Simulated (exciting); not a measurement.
# The O K edge of SrO, electron and core hole interacting

SrO, cubic, space group Fm3̄m (No. 225), a = 5.133 Å. The absorbing O atom has six Sr at 2.57 Å as nearest neighbours. The all-electron program exciting solved the Bethe–Salpeter equation for the O K edge on PBE bands, with 20 empty bands on 5 × 5 × 5 k-points and a Lorentzian half width of 0.45 eV. The curves differ in how much of the interaction between the excited electron and the core hole they keep.

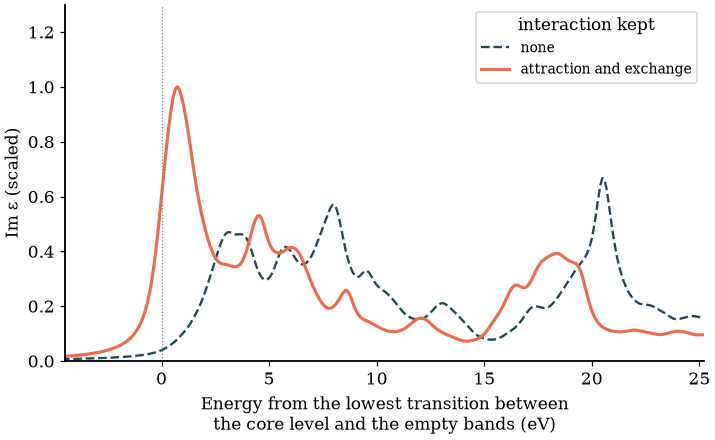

In the range drawn the curve without any interaction is highest at 20.5 eV, the one with the full interaction at 0.7 eV. Of the absorption drawn, the part below 3 eV rises from 10 to 34 %: the attraction between the electron and the hole moves weight down. The first bright line lies 0.3 eV below the plot's zero, too little on such a mesh to tell whether the core hole binds the electron. On 125 k-points such energies aren't converged. Small wiggles at higher energy come partly from the coarse mesh. Absolute edge energies aren't given, since Kohn–Sham levels miss them by far.

Unless a measurement is named, the values are calculated.

Wall times in the study that this comes from, which may hold more runs than are used here (exciting, PBE, LAPW, SrO, 2 atoms, k-mesh 5×5×5), on shared hosts:

| run | empty bands | hardware | runs | wall time |
| --- | --- | --- | --- | --- |
| SCF | – | 2 MPI ranks of Arm Neoverse V1 | 2 | 14 s each |
| core-level BSE | 20 | 2 MPI ranks of Arm Neoverse V1 | 1 | 20 min |
| independent-particle core spectrum, from stored matrix elements | 20 | 2 threads of Arm Neoverse V1 | 1 | 1.5 s |

Each time is that of one step. Some steps read the files of earlier runs, which need not all be listed here.
